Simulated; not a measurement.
# The gap of 1T-CdBr₂ monolayer as spectra show it

1T-CdBr₂ monolayer, a = 4.018 Å in the plane. A PBEsol calculation by the program (a plane-wave cutoff of 420 eV and 6 × 6 × 1 k-points). Each shell's density of states is weighted with its atomic cross section and its angular factor (linearly polarised light, analyser at 30°) and broadened (Gaussian of 0.45 eV, Lorentzian of 0.05 eV). Atoms further below the surface count less. The inverse spectrum is the broadened density of empty states without matrix elements.

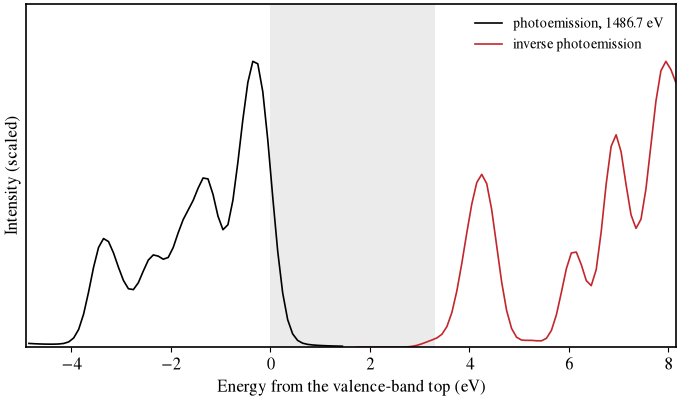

The levels leave a gap of 3.3 eV (shaded). Read at a tenth of each curve's maximum in the plot, the two spectra stand 3.3 eV apart: broadening carries the photoemission edge 0.3 eV into the gap and the inverse spectrum sets in 0.3 eV above the lowest empty state, since few states lie there. By the density of states the highest filled states are nearly all Br 4p (96 %); the lowest empty ones are a mix of Cd 5s (56 %) and Br 4p (33 %).

PBEsol as a rule gives too small a gap.

Measured cost: 10 s on 2 threads of Arm Neoverse V1, shared host (SCF, states at listed k-points, fields at the nuclei and DOS, PBEsol, CdBr2, 3 atoms, k-mesh 6×6×1, cutoff 420 eV).
